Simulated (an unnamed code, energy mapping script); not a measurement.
# Spin model of NaMoO2 from collinear orders, part 2 of 3

How strongly do the moments of NaMoO2 couple under PBE+U with a computed U? The plan is to run several orders and fit a Heisenberg model.

PBE with U on Mo d by linear response, ortho-atomic projectors; plane waves, U on orthogonalised atomic orbitals unless named otherwise, collinear spin, no spin–orbit coupling.

So far. Step 4 (Run 1 (parallel; cell A, 8 atoms)): The run ends ferromagnetic.

### 5. Run 2 (compensated +−; cell A, 8 atoms)

Level of this step: PBE with U = 3.2 eV on Mo d, ortho-atomic projectors (unnamed code).

This order reverses 4 of the 6 neighbours at 3.23 Å, 4 of the 6 neighbours at 5.54 Å and 4 of the 6 neighbours at 5.60 Å, counted for an average magnetic atom.

File input.yaml:

```yaml
crystal:
  lattice:
    - [1.616775398, -2.800337134, 0.0]
    - [1.616775398, 0.933445711, 5.21931681]
    - [-4.850326194, -2.800337134, 0.0]
  atoms:
    - { symbol: Na, position: [0.5, 0.5, 0.0] }
    - { symbol: Na, position: [0.0, 0.5, 0.5] }
    - { symbol: Mo, position: [0.5, 0.0, 0.5], spin: 2.0 }
    - { symbol: Mo, position: [0.0, 0.0, 0.0], spin: -2.0 }
    - { symbol: O, position: [0.5, 0.79531185, 0.76510395] }
    - { symbol: O, position: [0.0, 0.79531185, 0.26510395] }
    - { symbol: O, position: [0.5, 0.20468815, 0.23489605] }
    - { symbol: O, position: [0.0, 0.20468815, 0.73489605] }
magnetization:
  spin_polarized: true
kpoints:
  mp_grid: { grid: [8, 5, 5] }
hamiltonian:
  xc: pbe
  hubbard:
    sites:
      - { species: Mo, l: d, u_eff: 3.2 }
      - { site: 2, l: d, u_eff: 3.2, starting_ns: [{ spin: up, occupation_matrix: mo2_major }, { spin: down, occupation_matrix: mo2_minor }] }
      - { site: 3, l: d, u_eff: 3.2, starting_ns: [{ spin: up, occupation_matrix: mo2_minor }, { spin: down, occupation_matrix: mo2_major }] }
    projectors: ortho-atomic
    occupation_matrices:
      mo2_major:
        matrix:
          - [0.988, 0.0, 0.0, 0.0, 0.0]
          - [0.0, 0.604, 0.0, 0.0, 0.332]
          - [0.0, 0.0, 0.604, 0.332, 0.0]
          - [0.0, 0.0, 0.332, 0.711, 0.0]
          - [0.0, 0.332, 0.0, 0.0, 0.711]
      mo2_minor:
        matrix:
          - [0.106, 0.0, 0.0, 0.0, 0.0]
          - [0.0, 0.193, 0.0, 0.0, -0.073]
          - [0.0, 0.0, 0.193, -0.073, 0.0]
          - [0.0, 0.0, -0.073, 0.18, 0.0]
          - [0.0, -0.073, 0.0, 0.0, 0.18]
scf:
  occupations: { method: fermi_dirac, width: 0.05 }
output:
  eigenvalues: true
```

Run with:

```bash
dft run input.yaml --threads 4 --pin off --max-ram 8192MiB --backend cpu --events-out ev --progress --plain --runs-dir out
```

Numbers of over 12 decimals in the logs are rounded to 6 here.

Log:

```text
[...]
Crystal: 8 atoms, lattice volume = 94.522 Å³
Basis set: ecut = 420 eV, 1851 PW (Γ)
Bands: 45, of which v1, the nominal top of the filled ones, is band 35 counted from 1 (34 counted from 0)
Symmetry: 4 space group operations
[...]
k-points: 65 of 200
[...]
Starting moments: Σ|m| = 4 μB on 2 of 8 sites
[...]
SCF iter   1: F=—  HF=-15156.971644 eV  |F-HF|=—  |Δ(HF+E_count)|=         —  Δρ=6.47e-2 (↑6.47e-2 ↓6.47e-2)  dr2=1.92e1  dr2_m=9.14e-1  M=0.000 μB ∫|m|=5.138 μB  β_m=1.00  ethr=3.10e-3  ⟨swp⟩=5.9  Hψ=9915  notcnv=0  defer=14
[...]
SCF iter  13: F=-15152.395027 eV  HF=-15152.395027 eV  |F-HF|=2.69e-10  |Δ(HF+E_count)|=   9.41e-9  Δρ=3.57e-7 (↑3.57e-7 ↓3.57e-7)  dr2=4.21e-10  dr2_m=1.22e-11  M=0.000 μB ∫|m|=5.737 μB  ethr=1.58e-11  ⟨swp⟩=1.0  Hψ=7601  notcnv=0
SCF 1 converged in 13 iterations: F = -15152.395027 eV  dr2 = 4.21e-10
[...]
SCF converged after 13 iterations
[...]
Magnetization: 0.0000 μB (35.0000 up, 35.0000 down)
Absolute magnetization: 5.7514 μB (∫|ρ↑−ρ↓|, with the PAW one-centre terms)
[...]
Per-site moments (μB) at R_I (Å): [(-0.0015173, 0.998639), (0.0015173, 0.998639), (1.729380, 0.887270), (-1.729380, 0.887270), (-0.027469, 0.887270), (0.027469, 0.887270), (-0.027469, 0.887270), (0.027469, 0.887270)]
Free energy (F): -15152.395027 eV
[...]
Internal energy: -15152.395027 eV  (E = F + TS)
E sigma→0 (E₀):  -15152.395027 eV
Fermi energy:    12.221939 eV
[...]
--- Specified on-site occupations, and those of the state reported ---
  electrons in the specified blocks: 8.9400 specified, 8.9500 found
[...]
--- Band table (eV; the first three rows and the last of 130) ---
  k-point 0 ↑: bands = [... 31 lower, 8.4539, 9.4815, 9.6442, 10.4142, 13.4944, 13.8175, 14.5833, 14.8947, ... 6 higher]
  k-point 1 ↑: bands = [... 31 lower, 8.4941, 9.5852, 9.8735, 10.6090, 13.6231, 14.1175, 14.6231, 14.9084, ... 6 higher]
  k-point 2 ↑: bands = [... 31 lower, 8.5333, 9.6695, 10.1490, 10.8463, 13.5713, 14.7068, 14.8075, 14.8712, ... 6 higher]
  k-point 64 ↓: bands = [... 31 lower, 8.1169, 9.5404, 10.4269, 10.5397, 13.9597, 14.2789, 15.0204, 15.2931, ... 6 higher]
Occupation matrices written to <dir>
```

Wall time 6.3 s (4 threads of Arm Neoverse V2, shared host); peak memory 0.71 GiB; 24 s of CPU time.

Spin moment in the sphere by atom:

```tsv
atom	spin moment in the sphere (μB)
Na1	0.00
Na2	0.00
Mo3	1.73
Mo4	-1.73
O5	-0.03
O6	0.03
O7	-0.03
O8	0.03
```

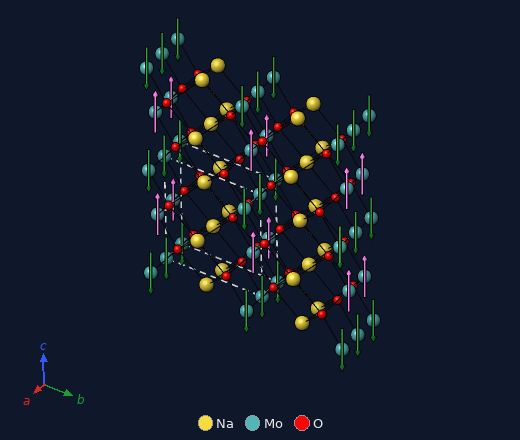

Spin moment in the sphere as arrows, the longest 1.73 μB. Up and down stand for the sign. Arrows give size and sign along the axis of quantisation, drawn up and down the page. The two directions have two colours. 2×2×2 cells are drawn. Some periodic images of atoms are drawn too.

The run ends antiferromagnetic, 88.05 meV a magnetic atom below the parallel order of its cell.

### 6. Run 3 (parallel; cell B, 8 atoms)

A new cell needs its own zero of energy.

This run holds the same structure in another cell (b 5.543 → 3.234 Å, c 5.601 → 10.604 Å, α 109.7 → 81.2°, β 90.0 → 81.2°, γ 90.0 → 60.0°).

File input.yaml:

```yaml
crystal:
  lattice:
    - [1.616775398, -2.800337134, 0.0]
    - [3.233550796, 0.0, 0.0]
    - [1.616775398, -0.933445712, 10.43863362]
  atoms:
    - { symbol: Na, position: [0.75, 0.75, 0.75] }
    - { symbol: Na, position: [0.25, 0.25, 0.25] }
    - { symbol: Mo, position: [0.0, 0.0, 0.0], spin: 2.0 }
    - { symbol: Mo, position: [0.5, 0.5, 0.5], spin: 2.0 }
    - { symbol: O, position: [0.867448025, 0.867448025, 0.397655925] }
    - { symbol: O, position: [0.367448025, 0.367448025, 0.897655925] }
    - { symbol: O, position: [0.632551975, 0.632551975, 0.102344075] }
    - { symbol: O, position: [0.132551975, 0.132551975, 0.602344075] }
magnetization:
  spin_polarized: true
kpoints:
  mp_grid: { grid: [9, 9, 9] }
hamiltonian:
  xc: pbe
  hubbard:
    sites:
      - { species: Mo, l: d, u_eff: 3.2 }
      - { site: 2, l: d, u_eff: 3.2, starting_ns: [{ spin: up, occupation_matrix: mo2_major }, { spin: down, occupation_matrix: mo2_minor }] }
      - { site: 3, l: d, u_eff: 3.2, starting_ns: [{ spin: up, occupation_matrix: mo2_major }, { spin: down, occupation_matrix: mo2_minor }] }
    projectors: ortho-atomic
    occupation_matrices:
      mo2_major:
        matrix:
          - [0.988, 0.0, 0.0, 0.0, 0.0]
          - [0.0, 0.604, 0.0, 0.0, 0.332]
          - [0.0, 0.0, 0.604, 0.332, 0.0]
          - [0.0, 0.0, 0.332, 0.711, 0.0]
          - [0.0, 0.332, 0.0, 0.0, 0.711]
      mo2_minor:
        matrix:
          - [0.106, 0.0, 0.0, 0.0, 0.0]
          - [0.0, 0.193, 0.0, 0.0, -0.073]
          - [0.0, 0.0, 0.193, -0.073, 0.0]
          - [0.0, 0.0, -0.073, 0.18, 0.0]
          - [0.0, -0.073, 0.0, 0.0, 0.18]
scf:
  occupations: { method: fermi_dirac, width: 0.05 }
output:
  eigenvalues: true
```

Log:

```text
[...]
Crystal: 8 atoms, lattice volume = 94.522 Å³
Basis set: ecut = 420 eV, 1889 PW (Γ)
Bands: 45, of which v1, the nominal top of the filled ones, is band 35 counted from 1 (34 counted from 0)
Symmetry: 24 space group operations
[...]
k-points: 85 of 729
[...]
Starting moments: Σ|m| = 4 μB on 2 of 8 sites
[...]
k-point 1 ↑: bands = [... 31 lower, 8.4075, 9.0346, 9.0346, 9.0623, 9.0623, 10.8453, 11.0139, 13.4546, ... 6 higher]
  k-point 2 ↑: bands = [... 31 lower, 8.4001, 9.0373, 9.0373, 9.0599, 9.0599, 10.8611, 10.9999, 13.5806, ... 6 higher]
  k-point 84 ↓: bands = [... 31 lower, 7.8052, 14.1238, 14.1241, 14.8502, 14.8576, 14.8813, 14.8884, 16.3725, ... 6 higher]
Occupation matrices written to <dir>
[key lines of the parts left out:]
SCF converged after 12 iterations
Magnetization: 6.0000 μB (38.0000 up, 32.0000 down)
Free energy (F): -15152.218973 eV
Fermi energy:    12.155588 eV
```

Elapsed: 13 s, on 4 threads; peak memory 0.84 GiB.

The run ends ferromagnetic. For each magnetic atom its energy differs from the parallel run of the first cell by -0.02 meV, an error that one common reference would have brought in.

### 7. Order 4: compensated +−, cell B of 8 atoms

This order reverses 0 of the 6 neighbours at 3.23 Å, 6 of the 6 neighbours at 5.54 Å and 0 of the 6 neighbours at 5.60 Å, counted for an average magnetic atom.

Changes to input.yaml since step 6:

```diff
@@ -9,3 +9,3 @@
     - { symbol: Mo, position: [0.0, 0.0, 0.0], spin: 2.0 }
-    - { symbol: Mo, position: [0.5, 0.5, 0.5], spin: 2.0 }
+    - { symbol: Mo, position: [0.5, 0.5, 0.5], spin: -2.0 }
     - { symbol: O, position: [0.867448025, 0.867448025, 0.397655925] }
@@ -24,3 +24,3 @@
       - { site: 2, l: d, u_eff: 3.2, starting_ns: [{ spin: up, occupation_matrix: mo2_major }, { spin: down, occupation_matrix: mo2_minor }] }
-      - { site: 3, l: d, u_eff: 3.2, starting_ns: [{ spin: up, occupation_matrix: mo2_major }, { spin: down, occupation_matrix: mo2_minor }] }
+      - { site: 3, l: d, u_eff: 3.2, starting_ns: [{ spin: up, occupation_matrix: mo2_minor }, { spin: down, occupation_matrix: mo2_major }] }
     projectors: ortho-atomic
```

Log:

```text
[...]
Crystal: 8 atoms, lattice volume = 94.522 Å³
Basis set: ecut = 420 eV, 1889 PW (Γ)
Bands: 45, of which v1, the nominal top of the filled ones, is band 35 counted from 1 (34 counted from 0)
Symmetry: 12 space group operations
[...]
k-points: 85 of 729
[...]
Starting moments: Σ|m| = 4 μB on 2 of 8 sites
[...]
k-point 1 ↑: bands = [... 31 lower, 8.4843, 9.0480, 9.0480, 10.9274, 13.6606, 14.0194, 14.0194, 14.7266, ... 6 higher]
  k-point 2 ↑: bands = [... 31 lower, 8.4799, 9.0482, 9.0482, 10.9294, 13.7703, 14.0195, 14.0195, 14.6674, ... 6 higher]
  k-point 84 ↓: bands = [... 31 lower, 7.7555, 9.0898, 10.8268, 10.8292, 14.1305, 14.8509, 14.8603, 15.1605, ... 6 higher]
Occupation matrices written to <dir>
[key lines of the parts left out:]
SCF converged after 12 iterations
Magnetization: 0.0000 μB (35.0000 up, 35.0000 down)
Free energy (F): -15152.222709 eV
Fermi energy:    12.196536 eV
```

It took 7.4 s on 4 threads; peak memory 0.82 GiB; 28 s of CPU time.

The run ends antiferromagnetic, 1.87 meV a magnetic atom below the parallel order of its cell.

### 8. Order 5: parallel, cell C of 12 atoms

The parallel order again, as the reference for this cell.

File input.yaml:

```yaml
crystal:
  lattice:
    - [-3.233550796, 0.0, 0.0]
    - [-1.616775398, 0.933445711, 5.21931681]
    - [-1.616775398, 8.401011402, 0.0]
  atoms:
    - { symbol: Na, position: [0.333333333, 0.5, 0.833333333] }
    - { symbol: Na, position: [0.666666667, 0.5, 0.166666667] }
    - { symbol: Na, position: [0.0, 0.5, 0.5] }
    - { symbol: Mo, position: [0.0, 0.0, 0.0], spin: 2.0 }
    - { symbol: Mo, position: [0.333333333, 0.0, 0.333333333], spin: 2.0 }
    - { symbol: Mo, position: [0.666666667, 0.0, 0.666666667], spin: 2.0 }
    - { symbol: O, position: [0.646528067, 0.79531185, 0.911632017] }
    - { symbol: O, position: [0.9798614, 0.79531185, 0.24496535] }
    - { symbol: O, position: [0.313194733, 0.79531185, 0.578298683] }
    - { symbol: O, position: [0.0201386, 0.20468815, 0.75503465] }
    - { symbol: O, position: [0.353471933, 0.20468815, 0.088367983] }
    - { symbol: O, position: [0.686805267, 0.20468815, 0.421701317] }
magnetization:
  spin_polarized: true
kpoints:
  mp_grid: { grid: [8, 8, 8] }
hamiltonian:
  xc: pbe
  hubbard:
    sites:
      - { species: Mo, l: d, u_eff: 3.2 }
      - { site: 3, l: d, u_eff: 3.2, starting_ns: [{ spin: up, occupation_matrix: mo2_major }, { spin: down, occupation_matrix: mo2_minor }] }
      - { site: 4, l: d, u_eff: 3.2, starting_ns: [{ spin: up, occupation_matrix: mo2_major }, { spin: down, occupation_matrix: mo2_minor }] }
      - { site: 5, l: d, u_eff: 3.2, starting_ns: [{ spin: up, occupation_matrix: mo2_major }, { spin: down, occupation_matrix: mo2_minor }] }
    projectors: ortho-atomic
    occupation_matrices:
      mo2_major:
        matrix:
          - [0.988, 0.0, 0.0, 0.0, 0.0]
          - [0.0, 0.604, 0.0, 0.0, 0.332]
          - [0.0, 0.0, 0.604, 0.332, 0.0]
          - [0.0, 0.0, 0.332, 0.711, 0.0]
          - [0.0, 0.332, 0.0, 0.0, 0.711]
      mo2_minor:
        matrix:
          - [0.106, 0.0, 0.0, 0.0, 0.0]
          - [0.0, 0.193, 0.0, 0.0, -0.073]
          - [0.0, 0.0, 0.193, -0.073, 0.0]
          - [0.0, 0.0, -0.073, 0.18, 0.0]
          - [0.0, -0.073, 0.0, 0.0, 0.18]
scf:
  occupations: { method: fermi_dirac, width: 0.05 }
output:
  eigenvalues: true
```

Log:

```text
[...]
Crystal: 12 atoms, lattice volume = 141.783 Å³
Basis set: ecut = 420 eV, 2767 PW (Γ)
Bands: 68, of which v1, the nominal top of the filled ones, is band 53 counted from 1 (52 counted from 0)
Symmetry: 12 space group operations
[...]
k-points: 150 of 512
[...]
Starting moments: Σ|m| = 6 μB on 3 of 12 sites
[...]
k-point 1 ↑: bands = [... 49 lower, 9.1583, 9.7501, 9.8157, 10.2986, 10.3460, 10.7403, 10.8969, 11.0256, ... 11 higher]
  k-point 2 ↑: bands = [... 49 lower, 9.3977, 9.6690, 9.7938, 10.2071, 10.3268, 10.6709, 10.9597, 11.0390, ... 11 higher]
  k-point 149 ↓: bands = [... 49 lower, 13.5438, 13.9965, 14.3816, 15.0269, 15.0269, 15.2821, 15.3600, 15.3600, ... 11 higher]
Occupation matrices written to <dir>
[key lines of the parts left out:]
SCF converged after 12 iterations
Magnetization: 9.0000 μB (57.0000 up, 48.0000 down)
Free energy (F): -22728.328392 eV
Fermi energy:    12.157049 eV
```

It took 59 s on 4 threads; peak memory 2.3 GiB.

The run ends ferromagnetic. For each magnetic atom its energy differs from the parallel run of the first cell by 0.00 meV, an error that one common reference would have brought in.

### 9. Order 6: uncompensated ++−, cell C of 12 atoms

This order reverses 2.67 of the 6 neighbours at 3.23 Å, 1.33 of the 6 neighbours at 5.54 Å and 4 of the 6 neighbours at 5.60 Å, counted for an average magnetic atom.

Changes to input.yaml since step 8:

```diff
@@ -11,3 +11,3 @@
     - { symbol: Mo, position: [0.333333333, 0.0, 0.333333333], spin: 2.0 }
-    - { symbol: Mo, position: [0.666666667, 0.0, 0.666666667], spin: 2.0 }
+    - { symbol: Mo, position: [0.666666667, 0.0, 0.666666667], spin: -2.0 }
     - { symbol: O, position: [0.646528067, 0.79531185, 0.911632017] }
@@ -29,3 +29,3 @@
       - { site: 4, l: d, u_eff: 3.2, starting_ns: [{ spin: up, occupation_matrix: mo2_major }, { spin: down, occupation_matrix: mo2_minor }] }
-      - { site: 5, l: d, u_eff: 3.2, starting_ns: [{ spin: up, occupation_matrix: mo2_major }, { spin: down, occupation_matrix: mo2_minor }] }
+      - { site: 5, l: d, u_eff: 3.2, starting_ns: [{ spin: up, occupation_matrix: mo2_minor }, { spin: down, occupation_matrix: mo2_major }] }
     projectors: ortho-atomic
```

Log:

```text
[...]
Crystal: 12 atoms, lattice volume = 141.783 Å³
Basis set: ecut = 420 eV, 2767 PW (Γ)
Bands: 68, of which v1, the nominal top of the filled ones, is band 53 counted from 1 (52 counted from 0)
Symmetry: 4 space group operations
[...]
k-points: 150 of 512
[...]
Starting moments: Σ|m| = 6 μB on 3 of 12 sites
[...]
k-point 1 ↑: bands = [... 49 lower, 9.5388, 9.7977, 10.3291, 10.7279, 10.9023, 13.5602, 13.7968, 14.4058, ... 11 higher]
  k-point 2 ↑: bands = [... 49 lower, 9.6644, 9.7862, 10.2731, 10.6401, 10.9720, 13.6876, 13.8727, 14.4210, ... 11 higher]
  k-point 149 ↓: bands = [... 49 lower, 10.4335, 10.5574, 13.6934, 13.7871, 14.6822, 14.6958, 15.1467, 15.2189, ... 11 higher]
Occupation matrices written to <dir>
[key lines of the parts left out:]
SCF converged after 13 iterations
Magnetization: 3.0000 μB (54.0000 up, 51.0000 down)
Free energy (F): -22728.507469 eV
Fermi energy:    12.200016 eV
```

It took 61 s on 4 threads; peak memory 2.3 GiB; 4 min of CPU time.

The run ends ferrimagnetic, 59.69 meV a magnetic atom below the parallel order of its cell.

### 10. Run 7 (parallel; cell D, 8 atoms)

The parallel order again, as the reference for this cell.

File input.yaml:

```yaml
crystal:
  lattice:
    - [3.233550796, 0.0, 0.0]
    - [-1.616775398, 0.933445711, 5.21931681]
    - [0.0, -5.600674268, 0.0]
  atoms:
    - { symbol: Na, position: [0.25, 0.5, 0.75] }
    - { symbol: Na, position: [0.75, 0.5, 0.25] }
    - { symbol: Mo, position: [0.5, 0.0, 0.5], spin: 2.0 }
    - { symbol: Mo, position: [0.0, 0.0, 0.0], spin: 2.0 }
    - { symbol: O, position: [0.897655925, 0.79531185, 0.632551975] }
    - { symbol: O, position: [0.397655925, 0.79531185, 0.132551975] }
    - { symbol: O, position: [0.602344075, 0.20468815, 0.867448025] }
    - { symbol: O, position: [0.102344075, 0.20468815, 0.367448025] }
magnetization:
  spin_polarized: true
kpoints:
  mp_grid: { grid: [8, 8, 5] }
hamiltonian:
  xc: pbe
  hubbard:
    sites:
      - { species: Mo, l: d, u_eff: 3.2 }
      - { site: 2, l: d, u_eff: 3.2, starting_ns: [{ spin: up, occupation_matrix: mo2_major }, { spin: down, occupation_matrix: mo2_minor }] }
      - { site: 3, l: d, u_eff: 3.2, starting_ns: [{ spin: up, occupation_matrix: mo2_major }, { spin: down, occupation_matrix: mo2_minor }] }
    projectors: ortho-atomic
    occupation_matrices:
      mo2_major:
        matrix:
          - [0.988, 0.0, 0.0, 0.0, 0.0]
          - [0.0, 0.604, 0.0, 0.0, 0.332]
          - [0.0, 0.0, 0.604, 0.332, 0.0]
          - [0.0, 0.0, 0.332, 0.711, 0.0]
          - [0.0, 0.332, 0.0, 0.0, 0.711]
      mo2_minor:
        matrix:
          - [0.106, 0.0, 0.0, 0.0, 0.0]
          - [0.0, 0.193, 0.0, 0.0, -0.073]
          - [0.0, 0.0, 0.193, -0.073, 0.0]
          - [0.0, 0.0, -0.073, 0.18, 0.0]
          - [0.0, -0.073, 0.0, 0.0, 0.18]
scf:
  occupations: { method: fermi_dirac, width: 0.05 }
output:
  eigenvalues: true
```

Log:

```text
[...]
Crystal: 8 atoms, lattice volume = 94.522 Å³
Basis set: ecut = 420 eV, 1833 PW (Γ)
Bands: 45, of which v1, the nominal top of the filled ones, is band 35 counted from 1 (34 counted from 0)
Symmetry: 8 space group operations
[...]
k-points: 93 of 320
[...]
Starting moments: Σ|m| = 4 μB on 2 of 8 sites
[...]
k-point 1 ↑: bands = [... 31 lower, 8.3934, 9.4229, 9.4989, 9.7038, 10.3361, 10.6963, 11.0428, 13.8136, ... 6 higher]
  k-point 2 ↑: bands = [... 31 lower, 8.4045, 9.7223, 9.8158, 10.0304, 10.3108, 10.8825, 11.0130, 14.2164, ... 6 higher]
  k-point 92 ↓: bands = [... 31 lower, 8.0502, 13.3685, 13.4375, 15.0293, 15.0581, 15.4295, 15.4400, 16.1576, ... 6 higher]
Occupation matrices written to <dir>
[key lines of the parts left out:]
SCF converged after 12 iterations
Magnetization: 6.0000 μB (38.0000 up, 32.0000 down)
Free energy (F): -15152.218909 eV
Fermi energy:    12.158964 eV
```

The job ended after 15 s (4 threads; peak memory 0.89 GiB; 59 s of CPU time).

The run ends ferromagnetic. For each magnetic atom its energy differs from the parallel run of the first cell by 0.01 meV, an error that one common reference would have brought in.

### 11. Order 8: compensated +−, cell D of 8 atoms

This order reverses 4 of the 6 neighbours at 3.23 Å, 2 of the 6 neighbours at 5.54 Å and 4 of the 6 neighbours at 5.60 Å, counted for an average magnetic atom.

Changes to input.yaml since step 10:

```diff
@@ -9,3 +9,3 @@
     - { symbol: Mo, position: [0.5, 0.0, 0.5], spin: 2.0 }
-    - { symbol: Mo, position: [0.0, 0.0, 0.0], spin: 2.0 }
+    - { symbol: Mo, position: [0.0, 0.0, 0.0], spin: -2.0 }
     - { symbol: O, position: [0.897655925, 0.79531185, 0.632551975] }
@@ -24,3 +24,3 @@
       - { site: 2, l: d, u_eff: 3.2, starting_ns: [{ spin: up, occupation_matrix: mo2_major }, { spin: down, occupation_matrix: mo2_minor }] }
-      - { site: 3, l: d, u_eff: 3.2, starting_ns: [{ spin: up, occupation_matrix: mo2_major }, { spin: down, occupation_matrix: mo2_minor }] }
+      - { site: 3, l: d, u_eff: 3.2, starting_ns: [{ spin: up, occupation_matrix: mo2_minor }, { spin: down, occupation_matrix: mo2_major }] }
     projectors: ortho-atomic
```

Log:

```text
[...]
Crystal: 8 atoms, lattice volume = 94.522 Å³
Basis set: ecut = 420 eV, 1833 PW (Γ)
Bands: 45, of which v1, the nominal top of the filled ones, is band 35 counted from 1 (34 counted from 0)
Symmetry: 4 space group operations
[...]
k-points: 93 of 320
[...]
Starting moments: Σ|m| = 4 μB on 2 of 8 sites
[...]
k-point 1 ↑: bands = [... 31 lower, 8.4872, 9.7474, 9.8860, 10.6725, 13.7246, 14.0673, 14.6268, 14.7099, ... 6 higher]
  k-point 2 ↑: bands = [... 31 lower, 8.5233, 9.7941, 10.1755, 10.9295, 13.6475, 14.3293, 14.7218, 14.7990, ... 6 higher]
  k-point 92 ↓: bands = [... 31 lower, 7.9615, 9.5800, 10.3331, 10.3984, 14.0622, 14.3436, 15.1132, 15.3113, ... 6 higher]
Occupation matrices written to <dir>
[key lines of the parts left out:]
SCF converged after 12 iterations
Magnetization: 0.0000 μB (35.0000 up, 35.0000 down)
Free energy (F): -15152.394707 eV
Fermi energy:    12.222229 eV
```

The job ended after 7.2 s (4 threads; peak memory 0.85 GiB; 28 s of CPU time).

The run ends antiferromagnetic, 87.90 meV a magnetic atom below the parallel order of its cell.

(Continued in part 3 of 3.)

[Logs and program files are shortened in this print: banners, set-up blocks, solver, clock and traceback lines can be left out without a mark of their own.]

[Logs are printed without paths, hosts, clocks, repeated set-up lines and the standing remarks that a program may print on its own settings, such as how far it seeks lower states.]

[Hosts, paths, dates, database ids (printed as entryN), source tags and the programs' standing remarks are cut or masked in the printed files.]

[Where a cell is said to come from a database of computed structures, the database is the Materials Project.]
